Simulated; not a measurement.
Related calculations, starting from SrTiO3 (I4/mcm).

It takes space group I4/mcm (No. 140, tetragonal). The conventional cell has a = 5.511 Å, b = 5.511 Å, c = 7.796 Å, α = 90.00°, β = 90.00°, γ = 90.00°. Nearest to Sr lie 12 O at 2.73 to 2.78 Å. Nearest to Ti lie 6 O at 1.95 Å. Nearest to O lie 2 Ti at 1.95 Å and 4 Sr at 2.76 Å. Nearest to O lie 2 Ti at 1.95 Å and 4 Sr at 2.73 to 2.78 Å. Farther neighbours and most contacts between anions are not listed.

```xyz
10
Lattice="-2.7555 2.7555 3.8980 2.7555 -2.7555 3.8980 2.7555 2.7555 -3.8980" Properties=species:S:1:pos:R:3 pbc="T T T"
Sr    0.0000    2.7555    1.9490
Sr    2.7555    0.0000    1.9490
Ti    0.0000    0.0000    0.0000
Ti    0.0000    0.0000    3.8980
O     0.0000    0.0000    1.9490
O     0.0000    0.0000    5.8470
O     1.3507    4.1062    0.0000
O     1.4048    1.3507    0.0000
O     1.4048   -1.3507    3.8980
O     1.3507    1.4048    3.8980
```

The cell and positions come from the Crystallography Open Database and are kept as given unless a step says otherwise.

Gaps on one mesh (4×4×4 mesh, 493 empty bands, screening to 150 eV, PAW set soft_1 files) as the start is changed. Program: an electronic-structure code.

| run | exact-exchange fraction | start gap (eV) | G0W0 gap (eV) |
| --- | --- | --- | --- |
| PBE | 0 | 1.906 | 3.459 |
| PBE with 10 % screened exact exchange | 0.1 | 2.458 | 3.592 |
| PBE with 15 % screened exact exchange | 0.15 | 2.750 | 3.655 |
| PBE with 60 % screened exact exchange | 0.6 | 5.802 | 4.216 |
| PBE with 90 % screened exact exchange | 0.9 | 8.185 | 4.618 |

Q: Fit the last column against the exact-exchange fraction by a straight line and predict the withheld run, PBE with 5 % screened exact exchange (exact-exchange fraction = 0.05). How good is the prediction?

Least squares: the means are x = 0.35 and y = 3.908 eV; Σ(x − x̄)(y − ȳ) = 0.7542 and Σ(x − x̄)² = 0.59, so the slope is 1.278.

G0W0: 3.460 +1.2782 x eV, with an r.m.s. residual of 0.006 eV. It predicts 3.524 eV; the run gave 3.526 eV, a miss of +0.002 eV, 0 % of the range of the series. The prediction is good.

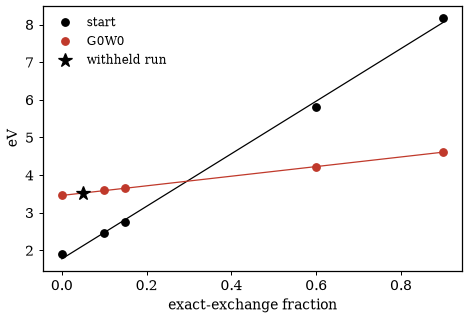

The fit and the withheld run.

The start's gap rises by 6.98 eV per unit and the G0W0 gap by 1.28 eV, 18 % of it: G0W0 removes part of the dependence on its start, not all.

Limits: not at the basis limit; no spin-orbit coupling.

Wall times in the study that this comes from, which may hold more runs than are used here (G0W0, SrTiO3, 10 atoms, k-mesh 4×4×4, cutoff 420 eV, 493 empty bands, screening cutoff 150 eV, contour deformation), all on 1 × NVIDIA H100 80GB HBM3 (shared by up to 6 runs) with 2 threads of AMD EPYC 7R13 (Zen 3), shared host:

| level | runs | wall time |
| --- | --- | --- |
| PBE | 1 | 28 s |
| screened hybrid | 5 | 76 s to 2.1 min each |

[Paths, hosts, dates, memory and timing lines, banners, echoed tables and standing remarks are left out of the program output.]

[Logs are printed without paths, hosts, clocks, repeated set-up lines and the standing remarks that a program may print on its own settings, such as how far it seeks lower states.]

[Runs of the session that timed out or met a known fault of the program may be left out.]

[Cells called generated may have been cut or substituted from an entry of the Crystallography Open Database or the Materials Project.]

[Hosts, paths, dates, database ids (printed as entryN), source tags and the programs' standing remarks are cut or masked in the printed files.]
